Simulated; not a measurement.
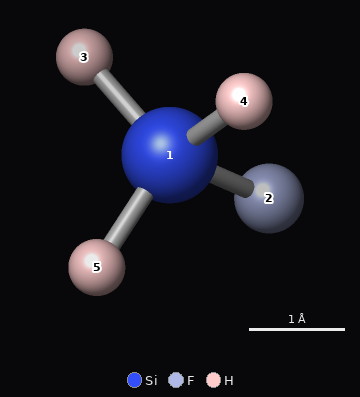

Figure 1. The structure as given in the input (ball-and-stick view, seen at a tilt; atoms are numbered from 1 in the order of the input).

Single-point calculation of SiH3F

SiH3F, computed with RKS PBE0-D4/def2-TZVPPD.

The input adds 6 ghost centres (basis functions without nuclei or electrons, not drawn) at the places of a partner molecule, so the energy is that in the basis of the pair. The geometry: rigid move from PBE0-D4/def2-TZVP.

## Input
```yaml
crystal:
  periodic: [false, false, false]
  atoms:
    - {symbol: Si, position_ang: [0.353803, 0.297041, 2.352547]}
    - {symbol: F, position_ang: [-1.197692, 0.263576, 1.953155]}
    - {symbol: H, position_ang: [0.976408, -0.989739, 1.967303]}
    - {symbol: H, position_ang: [0.425652, 0.484069, 3.822585]}
    - {symbol: H, position_ang: [1.003581, 1.431551, 1.657843]}
basis:
  gaussian:
    orbitals: "def2-TZVPPD.json"
    ghost_atoms:
      - {symbol: C, position_ang: [-0.223666, -0.858741, -1.515202]}
      - {symbol: C, position_ang: [-0.199252, 0.453962, -1.684895]}
      - {symbol: H, position_ang: [-1.012574, -1.340871, -0.947996]}
      - {symbol: H, position_ang: [0.540798, -1.502478, -1.937373]}
      - {symbol: H, position_ang: [0.586366, 0.940927, -2.252997]}
      - {symbol: H, position_ang: [-0.967454, 1.092981, -1.262826]}
hamiltonian: {xc: pbe0, dispersion: d4}
```

Launch command:
```bash
dft run in.yaml --threads 4 --pin off --events-out ev --progress --plain --max-ram 9574MiB
```

## What the program printed
```
Functional definition: PBE0
  name "PBE0"
  cite "Adamo & Barone, J. Chem. Phys. 110, 6158 (1999) doi:10.1063/1.478522"
  cite "Perdew, Burke & Ernzerhof, Phys. Rev. Lett. 77, 3865 (1996) doi:10.1103/PhysRevLett.77.3865"
  parent pbe
  parameter a = 0.25
  parameter kappa = 0.804
  parameter beta = 0.06672455060314922
  exchange = (1 - a)*pbe_x(kappa = kappa, mu = beta*pi^2/3) + a*exact_x
  correlation = pbe_c(beta = beta)
1216 factors; their error is unknown
mean field evaluation 1: about -10638.8931 eV, gradient 3.0e1 eV
mean field evaluation 2: about -10637.1206 eV, gradient 4.8e1 eV
mean field evaluation 4: about -10640.1649 eV, gradient 4.5e-1 eV
mean field evaluation 8: about -10640.1885 eV, gradient 6.9e-3 eV
mean field -10640.18854795 eV, -391.0197169584 hartree, gradient 1.1e-5 eV, S^2 0.000000; 0 other end points of the search recorded, 0 dependent functions left out
reference -10640.18858056 eV, -391.0197181568 hartree; 13, 13 occupied and 268, 268 virtual orbitals, 1216 factors
Total energy: -10640.22702135 eV, -391.0211308297 hartree
```

## Key numbers

```json
{"quantity": "outcome", "value": "converged"}
{"quantity": "total energy", "value": "−10640.2270 eV"}
{"quantity": "mean-field energy", "value": "−10640.1886 eV"}
{"quantity": "dispersion energy", "value": "−0.0384 eV"}
{"quantity": "SCF solution under orbital rotations", "value": "stable"}
{"quantity": "hardware", "value": "4 threads of Intel Xeon, 31 GiB of memory available, shared host"}
{"quantity": "wall time", "value": "1.2 s (CPU time 4.3 s)"}
{"quantity": "peak memory", "value": "0.63 GiB"}
```
